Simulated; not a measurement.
# Majority and minority states of CrO₂ monolayer

CrO₂ monolayer, with a = 2.907 Å and b = 2.957 Å in the plane at 118.8°. Calculated with the LDA+U functional (a plane-wave cutoff of 420 eV and 14 × 14 × 1 k-points). An effective U acts on Cr d (3.7 eV). Moments: O −0.2 μB and Cr 2.0 μB, where a minus sign marks those against the net moment; whether another order lies lower isn't shown here. The curves are smoothed (Gaussian, σ = 0.15 eV).

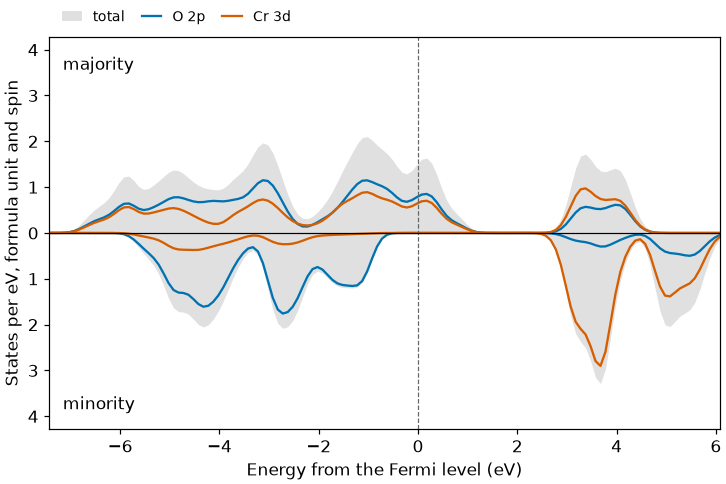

The net spin moment, the surplus of filled majority states, is 2.00 μB per formula unit. Only majority states cross the Fermi level; the other spin has a gap of about 3.5 eV there, so the calculation gives a half-metal. Averaged over filled and empty states, the Cr 3d states of the two spins are centred at −1.7 and 2.2 eV, an exchange splitting of 3.9 eV, to which U adds.

Run time: 30 s on 4 threads of Intel Xeon Platinum 8488C (Sapphire Rapids), shared host (SCF, states at listed k-points, fields at the nuclei and DOS, LDA+U, spin-polarised, CrO2, 3 atoms, k-mesh 14×14×1, cutoff 420 eV).
